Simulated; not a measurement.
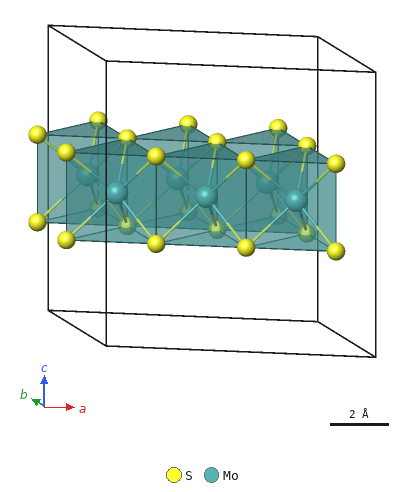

Figure 1. The input geometry (polyhedral view of the 3 × 2 repeat of the cell, with the vacuum cut short, seen slightly off an axis; polyhedra are completed across the faces of the cell). An atom can appear more than once, as a periodic image.

Geometry relaxation, with input and output: MoS2 (part 1 of 3)

System: MoS2 (slab, 3 atoms in the cell).
Method: DFT PBE+D3(BJ), scalar-relativistic, plane waves, PAW, spin-polarised.

The structure derives from a Materials Project entry. It belongs to a series of runs on one base structure; here: sheet relaxed with its cell in the plane.

### The input
```yaml
crystal:
  lattice:
    - [3.18401552, 0.0, 0.0]
    - [-1.59200776, 2.75743833, 0.0]
    - [0.0, 0.0, 23.1032848747]
  atoms:
    - { symbol: S, position: [0.66666667, 0.33333334, 0.4328388822] }
    - { symbol: Mo, position: [0.33333333, 0.66666666, 0.4999852755], spin: 1.0 }
    - { symbol: S, position: [0.66666667, 0.33333334, 0.5671611178] }
basis:
  ecutwfc: 420.0
  fft_grid_basis: typed
kpoints:
  mp_grid: { grid: [12, 12, 1] }
hamiltonian:
  xc: pbe
  dispersion: d3bj
  pseudopotentials: { kind: paw }
scf:
  occupations: { method: gaussian, width: 0.05 }
output:
  forces: true
  eigenvalues: true
  populations: true
  stress: true
efield:
  axis: 3
  dipole_correction: true
  ramp_width: 0.04
magnetization:
  spin_polarized: true
relax:
  adjacent_minimum: "off"
  f_tol: 0.02
  max_steps: 60
  cell: { fix: [c, alpha, beta], stress_tol: 0.05 }
```

Machine: 4 threads of Intel Xeon (Granite Rapids), 64 GiB of memory available, shared host.

Launch command:
```bash
dft run input.yaml --threads 4 --pin off --max-ram 8847MiB --backend cpu --events-out ev --progress --plain --runs-dir out
```

### Output
```
Engine: dft, x86_64-unknown-linux-gnu
Pseudopotentials: kind: paw
Pseudopotential: S, paw, valence charge 6, recommended cutoff 420 eV (normal), S.paw
Pseudopotential: Mo, paw, valence charge 14, recommended cutoff 420 eV (normal), Mo.paw
Functional definition: PBE
  parameter kappa = 0.804
  parameter beta = 0.06672455060314922
  exchange = pbe_x(kappa = kappa, mu = beta*pi^2/3)
  correlation = pbe_c(beta = beta)
Crystal: 3 atoms, lattice volume = 202.841 Å³
Basis set: ecut = 420 eV, 4013 PW (Γ), exchange–correlation on 48×48×320 points (8 copies of the dense FFT grid, shifted against one another)
Bands: 18, of which v1, the nominal top of the filled ones, is band 13 counted from 1 (12 counted from 0)
Symmetry: 6 space group operations
k-points: 19 of 144 (time reversal used)
Non-local potential: S, projectors of the file, l = 0: 2, l = 1: 2, l = 2: 2
Non-local potential: Mo, projectors of the file, l = 0: 3, l = 1: 2, l = 2: 2, l = 3: 1
PAW form: soft (Blöchl's): semilocal exchange-correlation on the pseudo side does not see the compensation charge
PAW one-centre angular grid: S, 110 points (default); XC on 64 Gauss nodes
PAW one-centre angular grid: Mo, 590 points (default); XC on 64 Gauss nodes
Initial density: superposition of atomic densities (neutral atoms: chi_scale 0, normalization atom)
Starting moments: Σ|m| = 1 μB on 1 of 3 sites
Initial wavefunctions: pseudopotential atomic-orbital guess
Functional: x = pbe(κ = 0.804, μ = 0.2195149727645171), c = pbe(β = 0.06672455060314922)
SCF iter   1: F=—  HF=-6764.770911 eV  |F-HF|=—  |Δ(HF+E_count)|=         —  Δρ=2.48e-2 (↑2.48e-2 ↓1.64e-2)  dr2=4.13e0  dr2_m=1.26e-1  M=0.000 μB ∫|m|=0.486 μB  β_m=0.30  ethr=3.10e-3  p=-0.000 e·Å  D=-4.26e-9 V/Å  ΔV_dip=0.00 eV  dr2_dipole=5.19e-8  V_vac-E_F(+/−)=5.77/5.77 eV  ⟨swp⟩=10.7  Hψ=5077  notcnv=0
Mixer restart at iter 1: flushing history
efield: sawtooth ramp at fractional position 0.9800 (placed from the atoms, in the widest stretch of the axis that holds none; the zero of the levels goes with the place), width 0.0400; the density the first Hamiltonian is built on has a dipole p = -0.000 e·Å; the dipole correction subtracts the counter field D = -4.26e-9 V/Å, which shifts the + side's vacuum level by +0.00 eV against the − side's; the planar-averaged density in the ramp window peaks in size at 1.8e-6 e/Å³
preconditioner: auto → none  [insulator: Δε(μ)=0.775 eV  Ē_g=9.406 eV  σ=0.050 eV  W_gap=1.00  n_scr=14 (ndim 8)  ℏωp=11.1 eV  f_vac=0.696  D(μ)=0.00/eV (n_scr^D=0)  ε∞_Penn≈2.4]
SCF iter   2: F=—  HF=-6763.777378 eV  |F-HF|=—  |Δ(HF+E_count)|=   9.94e-1  Δρ=1.01e-2 (↑1.01e-2 ↓8.93e-3)  dr2=5.33e-1  dr2_m=6.18e-2  M=0.000 μB ∫|m|=0.451 μB  β_m=0.30  ethr=3.10e-3  p=0.000 e·Å  D=9.13e-5 V/Å  ΔV_dip=-0.00 eV  dr2_dipole=2.73e-7  V_vac-E_F(+/−)=5.96/5.96 eV  ⟨swp⟩=3.0  Hψ=1751  notcnv=0  defer=38  κ⁻¹=1.0e0(r=1)
SCF iter   3: F=—  HF=-6763.693438 eV  |F-HF|=—  |Δ(HF+E_count)|=   8.39e-2  Δρ=7.74e-3 (↑7.74e-3 ↓5.62e-3)  dr2=1.27e-1  dr2_m=3.60e-2  M=0.000 μB ∫|m|=0.379 μB  β_m=0.30  ethr=2.05e-3  p=-0.000 e·Å  D=-1.20e-4 V/Å  ΔV_dip=0.00 eV  dr2_dipole=1.20e-6  V_vac-E_F(+/−)=5.25/5.25 eV  ⟨swp⟩=2.0  Hψ=1255  notcnv=0  defer=38  κ⁻¹=8.5e-2(r=2)
SCF iter   4: F=—  HF=-6763.768479 eV  |F-HF|=—  |Δ(HF+E_count)|=         —  Δρ=5.18e-3 (↑5.03e-3 ↓5.18e-3)  dr2=2.74e-2  dr2_m=3.42e-2  M=0.000 μB ∫|m|=0.111 μB  β_m=0.30  ethr=4.88e-4  p=0.000 e·Å  D=4.05e-4 V/Å  ΔV_dip=-0.01 eV  dr2_dipole=9.75e-6  V_vac-E_F(+/−)=5.15/5.16 eV  ⟨swp⟩=2.1  Hψ=1136  notcnv=0  defer=38  κ⁻¹=8.5e-2(r=2)
SCF iter   5: F=—  HF=-6763.760578 eV  |F-HF|=—  |Δ(HF+E_count)|=   7.90e-3  Δρ=3.56e-3 (↑3.47e-3 ↓3.56e-3)  dr2=1.10e-2  dr2_m=1.72e-2  M=0.000 μB ∫|m|=0.089 μB  β_m=0.30  ethr=1.05e-4  p=-0.001 e·Å  D=-8.06e-4 V/Å  ΔV_dip=0.02 eV  dr2_dipole=4.02e-5  V_vac-E_F(+/−)=5.15/5.13 eV  ⟨swp⟩=1.1  Hψ=704  notcnv=0  defer=38  κ⁻¹=1.8e-3(r=3)
SCF iter   6: F=—  HF=-6763.757102 eV  |F-HF|=—  |Δ(HF+E_count)|=   3.48e-3  Δρ=8.38e-4 (↑8.38e-4 ↓7.86e-4)  dr2=1.26e-2  dr2_m=9.05e-4  M=0.000 μB ∫|m|=0.033 μB  β_m=0.30  ethr=4.25e-5  p=0.007 e·Å  D=6.44e-3 V/Å  ΔV_dip=-0.15 eV  dr2_dipole=2.74e-3  V_vac-E_F(+/−)=5.04/5.19 eV  ⟨swp⟩=2.5  Hψ=1254  notcnv=0  defer=38  κ⁻¹=1.3e-3(r=4)
SCF iter   7: F=—  HF=-6763.755869 eV  |F-HF|=—  |Δ(HF+E_count)|=   1.23e-3  Δρ=5.78e-4 (↑5.78e-4 ↓5.65e-4)  dr2=2.62e-4  dr2_m=4.88e-4  M=0.000 μB ∫|m|=0.028 μB  β_m=0.30  ethr=4.25e-5  p=-0.000 e·Å  D=-2.29e-4 V/Å  ΔV_dip=0.01 eV  dr2_dipole=3.99e-6  V_vac-E_F(+/−)=5.12/5.11 eV  ⟨swp⟩=1.9  Hψ=781  notcnv=0  defer=38  κ⁻¹=7.0e-6(r=5)
SCF iter   8: F=—  HF=-6763.756094 eV  |F-HF|=—  |Δ(HF+E_count)|=   2.25e-4  Δρ=1.96e-4 (↑1.43e-4 ↓1.96e-4)  dr2=3.32e-5  dr2_m=4.99e-5  M=0.000 μB ∫|m|=0.009 μB  β_m=0.30  ethr=1.01e-6  p=0.000 e·Å  D=2.17e-4 V/Å  ΔV_dip=-0.01 eV  dr2_dipole=3.56e-6  V_vac-E_F(+/−)=5.11/5.12 eV  ⟨swp⟩=3.3  Hψ=1454  notcnv=0  defer=38  κ⁻¹=3.1e-6(r=6)
SCF iter   9: F=—  HF=-6763.756120 eV  |F-HF|=—  |Δ(HF+E_count)|=   2.61e-5  Δρ=7.30e-5 (↑7.30e-5 ↓7.18e-5)  dr2=6.28e-6  dr2_m=6.79e-6  M=0.000 μB ∫|m|=0.004 μB  β_m=0.30  ethr=1.28e-7  p=-0.000 e·Å  D=-4.44e-5 V/Å  ΔV_dip=0.00 eV  dr2_dipole=8.42e-8  V_vac-E_F(+/−)=5.12/5.12 eV  ⟨swp⟩=2.1  Hψ=1104  notcnv=0  defer=38  κ⁻¹=6.7e-7(r=7)
SCF iter  10: F=—  HF=-6763.756130 eV  |F-HF|=—  |Δ(HF+E_count)|=   1.02e-5  Δρ=1.61e-5 (↑1.42e-5 ↓1.61e-5)  dr2=5.52e-7  dr2_m=2.10e-7  M=0.000 μB ∫|m|=0.000 μB  β_m=0.30  ethr=2.42e-8  p=0.000 e·Å  D=2.77e-5 V/Å  ΔV_dip=-0.00 eV  dr2_dipole=4.81e-9  V_vac-E_F(+/−)=5.12/5.12 eV  ⟨swp⟩=2.4  Hψ=1314  notcnv=0  defer=38  κ⁻¹=2.4e-8(r=8)
SCF iter  11: F=—  HF=-6763.756130 eV  |F-HF|=—  |Δ(HF+E_count)|=   6.93e-9  Δρ=8.37e-6 (↑8.37e-6 ↓7.54e-6)  dr2=1.88e-7  dr2_m=6.47e-8  M=0.000 μB ∫|m|=0.000 μB  β_m=0.30  ethr=2.12e-9  p=0.000 e·Å  D=2.80e-5 V/Å  ΔV_dip=-0.00 eV  dr2_dipole=2.64e-10  V_vac-E_F(+/−)=5.12/5.12 eV  ⟨swp⟩=2.6  Hψ=1291  notcnv=0  defer=38  κ⁻¹=5.9e-7(r=8)
SCF iter  12: F=—  HF=-6763.756130 eV  |F-HF|=—  |Δ(HF+E_count)|=   1.28e-7  Δρ=3.26e-6 (↑2.39e-6 ↓3.26e-6)  dr2=9.96e-9  dr2_m=9.98e-9  M=0.000 μB ∫|m|=0.000 μB  β_m=0.30  ethr=7.24e-10  p=0.000 e·Å  D=2.64e-5 V/Å  ΔV_dip=-0.00 eV  dr2_dipole=1.39e-10  V_vac-E_F(+/−)=5.12/5.12 eV  ⟨swp⟩=2.4  Hψ=1085  notcnv=0  defer=38  κ⁻¹=2.2e-7(r=8)
SCF iter  13: F=—  HF=-6763.756130 eV  |F-HF|=—  |Δ(HF+E_count)|=   2.55e-8  Δρ=1.31e-6 (↑1.31e-6 ↓6.14e-7)  dr2=2.72e-9  dr2_m=1.29e-9  M=0.000 μB ∫|m|=0.000 μB  β_m=0.30  ethr=3.83e-11  p=0.000 e·Å  D=2.14e-5 V/Å  ΔV_dip=-0.00 eV  dr2_dipole=5.01e-11  V_vac-E_F(+/−)=5.12/5.12 eV  ⟨swp⟩=3.1  Hψ=1411  notcnv=0  defer=38  κ⁻¹=8.2e-8(r=8)
SCF iter  14: F=—  HF=-6763.756130 eV  |F-HF|=—  |Δ(HF+E_count)|=   1.46e-9  Δρ=5.72e-7 (↑5.72e-7 ↓4.51e-7)  dr2=2.36e-10  dr2_m=4.03e-10  M=0.000 μB ∫|m|=0.000 μB  β_m=0.30  ethr=1.05e-11  p=0.000 e·Å  D=2.22e-5 V/Å  ΔV_dip=-0.00 eV  dr2_dipole=9.14e-13  V_vac-E_F(+/−)=5.12/5.12 eV  ⟨swp⟩=2.0  Hψ=1064  notcnv=0  defer=38  κ⁻¹=4.0e-8(r=8)
SCF iter  15: F=—  HF=-6763.756130 eV  |F-HF|=—  |Δ(HF+E_count)|=  5.38e-10  Δρ=3.14e-7 (↑3.14e-7 ↓3.00e-7)  dr2=5.65e-11  dr2_m=1.49e-10  M=0.000 μB ∫|m|=0.000 μB  β_m=0.30  ethr=1.00e-12  p=0.000 e·Å  D=2.27e-5 V/Å  ΔV_dip=-0.00 eV  dr2_dipole=5.94e-14  V_vac-E_F(+/−)=5.12/5.12 eV  ⟨swp⟩=2.1  Hψ=1086  notcnv=0  defer=38  κ⁻¹=2.2e-7(r=8)
SCF iter  16: F=-6763.756130 eV  HF=-6763.756130 eV  |F-HF|=2.73e-12  |Δ(HF+E_count)|=  2.63e-10  Δρ=1.17e-7 (↑1.16e-7 ↓1.17e-7)  dr2=3.10e-11  dr2_m=1.87e-11  M=0.000 μB ∫|m|=0.000 μB  ethr=1.00e-12  p=0.000 e·Å  D=2.30e-5 V/Å  ΔV_dip=-0.00 eV  dr2_dipole=2.40e-12  V_vac-E_F(+/−)=5.12/5.12 eV  ⟨swp⟩=9.6  Hψ=2959  notcnv=0
WARN: the starting moments were not kept: the SCF closed with an absolute magnetisation of 4.6e-6 μB, where they sum to 1 μB in size (1 site). That is at most 0.1 of that sum. Measured as dr2_m measures the in/out step, that magnetisation stands 2.3e-12 eV from none, at or under the dr2_threshold of 1.0e-7 eV: it is no larger than a step whose dr2_m would equal this threshold. The system may hold no moment; this SCF shows only that its start led to no more than that. To try another start: raise the starting moments (crystal.atoms[].spin, magnetization.per_species, magnetization.initial_magnetization, or on a non-collinear deck that types none of these the spinor_matrix: blocks that start its atoms; where the total moment is fixed, keep their sum and leave initial_magnetization as it is; typed ones take the place of any that the run laid by itself, positive ones on a crystal's lanthanoids without a Hubbard term where scf.initial_density.shell_occupations: [] is typed) or, if the notice of its spin-set hold's release reads "site moments contracting" or "site moments show no strong build", lengthen the hold (scf.mixing.spin_hold: { on: { confirm: 4 } }). Each may lead to a state that holds a moment. A second SCF, from the converged charge density, with the starting moments and any scf.initial_density.shell_occupations laid on it anew, would have followed, and was not run: the deck does not ask for one (magnetization.retry_lost_moments is false, the default). To let it run, set magnetization.retry_lost_moments: true and run the deck again, where that key's refused combinations let it; where memory then withholds it, that run's warning says so.
SCF 1 converged in 16 iterations: F = -6763.756130 eV  dr2 = 3.10e-11
  greatest PAW one-centre occupation: 0.998 electrons in one spin orbital (limit 2), on the Mo atom at site 1 (counted from 0), in its partial waves of l = 0
relax step   1: F+E_penalty+E_count = -6763.75613017 eV  Δ(F+E_penalty+E_count) = +0.000e0 eV  max|allowed force component| = 1.155e-1 eV/Å  Δτ_max = 0.0000 Å  P = -0.300 GPa  Ω = 202.841 Å³  fix = [c, alpha, beta]  reactions: c +0.268 GPa  (16 SCF iters, dr2 threshold 1.00e-7 eV, accepted)
Crystal: 3 atoms, lattice volume = 196.530 Å³
Basis set: ecut = 420 eV, 3797 PW (Γ), exchange–correlation on 48×48×320 points (8 copies of the dense FFT grid, shifted against one another)
Initial density: handed on by an earlier stage of this run
Starting moments: Σ|m| = 1 μB on 1 of 3 sites; this step starts from the density that it was given
Initial wavefunctions: those handed on with the density
iter 1 solved again at ethr=2.48e-5 eV; its pass at ethr=3.10e-3 eV (dr2=6.44e-3 eV) is discarded
SCF iter   1: F=—  HF=-6763.760190 eV  |F-HF|=—  |Δ(HF+E_count)|=         —  Δρ=9.38e-4 (↑9.38e-4 ↓8.58e-4)  dr2=6.30e-3  dr2_m=1.77e-4  M=0.000 μB ∫|m|=0.010 μB  β_m=0.30  ethr=2.48e-5  p=0.000 e·Å  D=2.30e-5 V/Å  ΔV_dip=-0.00 eV  dr2_dipole=8.17e-8  V_vac-E_F(+/−)=5.05/5.05 eV  ⟨swp⟩=2.4  Hψ=5415  notcnv=0
efield: sawtooth ramp at fractional position 0.9800 (handed on by an earlier solve), width 0.0400; the density the first Hamiltonian is built on has a dipole p = 0.000 e·Å; the dipole correction subtracts the counter field D = 2.30e-5 V/Å, which shifts the + side's vacuum level by -0.00 eV against the − side's; the planar-averaged density in the ramp window peaks in size at 2.2e-6 e/Å³
preconditioner: auto → none  [insulator: Δε(μ)=1.834 eV  Ē_g=8.892 eV  σ=0.050 eV  W_gap=1.00  n_scr=14 (ndim 8)  ℏωp=11.2 eV  f_vac=0.701  D(μ)=0.00/eV (n_scr^D=0)  ε∞_Penn≈2.6]
SCF iter   2: F=—  HF=-6763.758595 eV  |F-HF|=—  |Δ(HF+E_count)|=   1.60e-3  Δρ=5.85e-4 (↑5.85e-4 ↓5.25e-4)  dr2=1.43e-3  dr2_m=9.79e-5  M=0.000 μB ∫|m|=0.008 μB  β_m=0.30  ethr=2.42e-5  p=-0.000 e·Å  D=-9.33e-5 V/Å  ΔV_dip=0.00 eV  dr2_dipole=5.31e-7  V_vac-E_F(+/−)=4.98/4.98 eV  ⟨swp⟩=2.1  Hψ=886  notcnv=0  κ⁻¹=1.0e0(r=1)
SCF iter   3: F=—  HF=-6763.758399 eV  |F-HF|=—  |Δ(HF+E_count)|=   1.96e-4  Δρ=2.99e-4 (↑2.88e-4 ↓2.99e-4)  dr2=2.87e-4  dr2_m=3.66e-5  M=0.000 μB ∫|m|=0.005 μB  β_m=0.30  ethr=5.52e-6  p=0.000 e·Å  D=3.71e-4 V/Å  ΔV_dip=-0.01 eV  dr2_dipole=9.81e-6  V_vac-E_F(+/−)=4.95/4.96 eV  ⟨swp⟩=2.0  Hψ=995  notcnv=0  κ⁻¹=1.1e-1(r=2)
SCF iter   4: F=—  HF=-6763.758520 eV  |F-HF|=—  |Δ(HF+E_count)|=   1.21e-4  Δρ=2.05e-4 (↑1.89e-4 ↓2.05e-4)  dr2=3.86e-4  dr2_m=1.84e-5  M=0.000 μB ∫|m|=0.004 μB  β_m=0.30  ethr=1.10e-6  p=-0.001 e·Å  D=-9.58e-4 V/Å  ΔV_dip=0.02 eV  dr2_dipole=6.52e-5  V_vac-E_F(+/−)=4.96/4.94 eV  ⟨swp⟩=2.0  Hψ=790  notcnv=0  κ⁻¹=8.5e-2(r=3)
SCF iter   5: F=—  HF=-6763.758550 eV  |F-HF|=—  |Δ(HF+E_count)|=   2.98e-5  Δρ=1.46e-4 (↑1.27e-4 ↓1.46e-4)  dr2=7.56e-5  dr2_m=1.13e-5  M=0.000 μB ∫|m|=0.003 μB  β_m=0.30  ethr=1.10e-6  p=0.000 e·Å  D=2.91e-4 V/Å  ΔV_dip=-0.01 eV  dr2_dipole=6.23e-6  V_vac-E_F(+/−)=4.95/4.95 eV  ⟨swp⟩=2.0  Hψ=774  notcnv=0  κ⁻¹=1.0e-2(r=4)
SCF iter   6: F=—  HF=-6763.758661 eV  |F-HF|=—  |Δ(HF+E_count)|=   1.11e-4  Δρ=4.88e-5 (↑2.71e-5 ↓4.88e-5)  dr2=4.11e-6  dr2_m=1.53e-6  M=0.000 μB ∫|m|=0.001 μB  β_m=0.30  ethr=2.91e-7  p=-0.000 e·Å  D=-3.52e-6 V/Å  ΔV_dip=0.00 eV  dr2_dipole=3.51e-9  V_vac-E_F(+/−)=4.95/4.95 eV  ⟨swp⟩=2.5  Hψ=1213  notcnv=0  κ⁻¹=9.9e-5(r=5)
SCF iter   7: F=—  HF=-6763.758702 eV  |F-HF|=—  |Δ(HF+E_count)|=   4.09e-5  Δρ=1.32e-5 (↑7.35e-6 ↓1.32e-5)  dr2=1.34e-6  dr2_m=8.19e-8  M=0.000 μB ∫|m|=0.000 μB  β_m=0.30  ethr=1.58e-8  p=0.000 e·Å  D=1.35e-5 V/Å  ΔV_dip=-0.00 eV  dr2_dipole=1.25e-8  V_vac-E_F(+/−)=4.95/4.95 eV  ⟨swp⟩=3.5  Hψ=1410  notcnv=0  κ⁻¹=1.6e-5(r=6)
SCF iter   8: F=—  HF=-6763.758705 eV  |F-HF|=—  |Δ(HF+E_count)|=   3.01e-6  Δρ=8.32e-6 (↑4.62e-6 ↓8.32e-6)  dr2=2.32e-7  dr2_m=2.37e-8  M=0.000 μB ∫|m|=0.000 μB  β_m=0.30  ethr=5.17e-9  p=-0.000 e·Å  D=-3.33e-6 V/Å  ΔV_dip=0.00 eV  dr2_dipole=3.86e-11  V_vac-E_F(+/−)=4.95/4.95 eV  ⟨swp⟩=2.2  Hψ=1016  notcnv=0  κ⁻¹=1.2e-5(r=7)
SCF iter   9: F=—  HF=-6763.758707 eV  |F-HF|=—  |Δ(HF+E_count)|=   2.14e-6  Δρ=1.95e-6 (↑1.95e-6 ↓1.77e-6)  dr2=2.46e-8  dr2_m=4.73e-10  M=0.000 μB ∫|m|=0.000 μB  β_m=0.30  ethr=8.91e-10  p=-0.000 e·Å  D=-6.37e-6 V/Å  ΔV_dip=0.00 eV  dr2_dipole=9.02e-11  V_vac-E_F(+/−)=4.95/4.95 eV  ⟨swp⟩=3.1  Hψ=1367  notcnv=0  κ⁻¹=6.0e-7(r=8)
SCF iter  10: F=—  HF=-6763.758707 eV  |F-HF|=—  |Δ(HF+E_count)|=   7.97e-8  Δρ=1.09e-6 (↑1.09e-6 ↓9.77e-7)  dr2=5.80e-9  dr2_m=2.56e-10  M=0.000 μB ∫|m|=0.000 μB  β_m=0.30  ethr=9.44e-11  p=-0.000 e·Å  D=-4.93e-6 V/Å  ΔV_dip=0.00 eV  dr2_dipole=7.26e-12  V_vac-E_F(+/−)=4.95/4.95 eV  ⟨swp⟩=2.2  Hψ=1019  notcnv=0  κ⁻¹=3.2e-7(r=8)
SCF iter  11: F=—  HF=-6763.758707 eV  |F-HF|=—  |Δ(HF+E_count)|=   7.75e-8  Δρ=4.15e-7 (↑4.15e-7 ↓3.49e-7)  dr2=1.07e-9  dr2_m=1.04e-10  M=0.000 μB ∫|m|=0.000 μB  β_m=0.30  ethr=2.23e-11  p=-0.000 e·Å  D=-3.42e-6 V/Å  ΔV_dip=0.00 eV  dr2_dipole=8.78e-12  V_vac-E_F(+/−)=4.95/4.95 eV  ⟨swp⟩=3.6  Hψ=1499  notcnv=0  κ⁻¹=3.0e-8(r=8)
SCF iter  12: F=-6763.758707 eV  HF=-6763.758707 eV  |F-HF|=1.55e-8  |Δ(HF+E_count)|=   1.08e-8  Δρ=9.34e-7 (↑9.34e-7 ↓8.14e-7)  dr2=1.69e-8  dr2_m=1.98e-11  M=0.000 μB ∫|m|=0.000 μB  ethr=4.13e-12  p=-0.000 e·Å  D=-4.38e-6 V/Å  ΔV_dip=0.00 eV  dr2_dipole=5.27e-13  V_vac-E_F(+/−)=4.95/4.95 eV  ⟨swp⟩=1.9  Hψ=2471  notcnv=0
the starting moments were not kept: the SCF closed with an absolute magnetisation of 5.7e-6 μB, where they sum to 1 μB in size (1 site). That is at most 0.1 of that sum. Measured as dr2_m measures the in/out step, that magnetisation stands 3.9e-12 eV from none, at or under the dr2_threshold of 3.0e-7 eV: it is no larger than a step whose dr2_m would equal this threshold.
SCF 2 converged in 12 iterations: F = -6763.758707 eV  dr2 = 1.69e-8
relax step   2: F+E_penalty+E_count = -6763.75870691 eV  Δ(F+E_penalty+E_count) = -2.577e-3 eV  max|allowed force component| = 2.275e-1 eV/Å  Δτ_max = 0.0348 Å  P = -0.013 GPa  Ω = 196.530 Å³  energy of the carried Pulay correction = +1.892e-4 eV  fix = [c, alpha, beta]  reactions: c -0.588 GPa  (12 SCF iters, dr2 threshold 3.00e-7 eV, accepted)
Crystal: 3 atoms, lattice volume = 199.109 Å³
Basis set: ecut = 420 eV, 3845 PW (Γ), exchange–correlation on 48×48×320 points (8 copies of the dense FFT grid, shifted against one another)
iter 1 solved again at ethr=5.09e-6 eV; its pass at ethr=3.10e-3 eV (dr2=1.32e-3 eV) is discarded
```

Run time: the run behind this (3 atoms in its input) took 11 s of wall time on 4 threads of Intel Xeon 6975P-C (Granite Rapids). The machine was shared, so the time is rough. The program was a development build.
